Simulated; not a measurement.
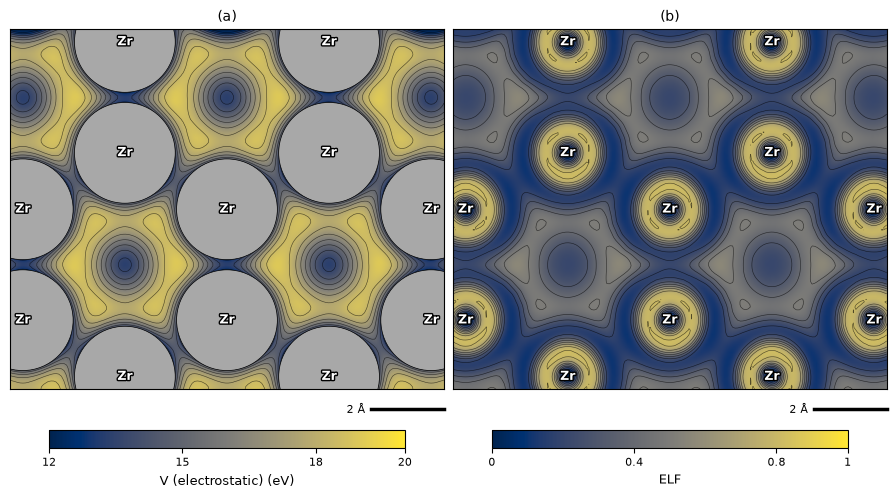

*Zr$_{2}$Rh. (a) electrostatic potential energy of an electron; (b) ELF on the (11̄0) plane of the conventional cell. Grey discs cover the atomic cores in the potential map.*

Space group I4/mcm; computed pressure about −3 GPa in this cell; computed without spin polarisation.

These are results of DFT PBEsol, scalar-relativistic, plane waves, PAW, not measurements.

Core electrons are frozen (PAW), and the valence fields are smoothed inside the atomic spheres.

**What do the fields say about this system?**

The section cuts through Zr sites. Zr–Zr (3.04 Å): the ELF is about 0.20 at the midpoint (no localised pair shows between them). Zr–Zr (3.20 Å): the ELF is about 0.15 at the midpoint; no shared electron pair shows on this line. The features right at Zr lie inside the PAW spheres, where the map follows smoothed inner orbitals and isn't to be read closely. Outside the cores the potential energy rises away from the atoms and is highest about 2.0 Å from the nearest atoms; its zero is arbitrary.

**Does the calculation give a band gap?**

It is gapless in this calculation (a metal or semimetal).

The PBEsol relaxation behind this (6 atoms in its input) needed 70 s of wall time on one thread of Arm Neoverse V1, with a peak memory of 0.55 GiB. Command: `dft run input.yaml --threads 1 --pin off --max-ram 2560MiB --backend cpu --events-out ev --progress --plain --runs-dir out`. The host was shared, so the time is rough. The program was a development build.
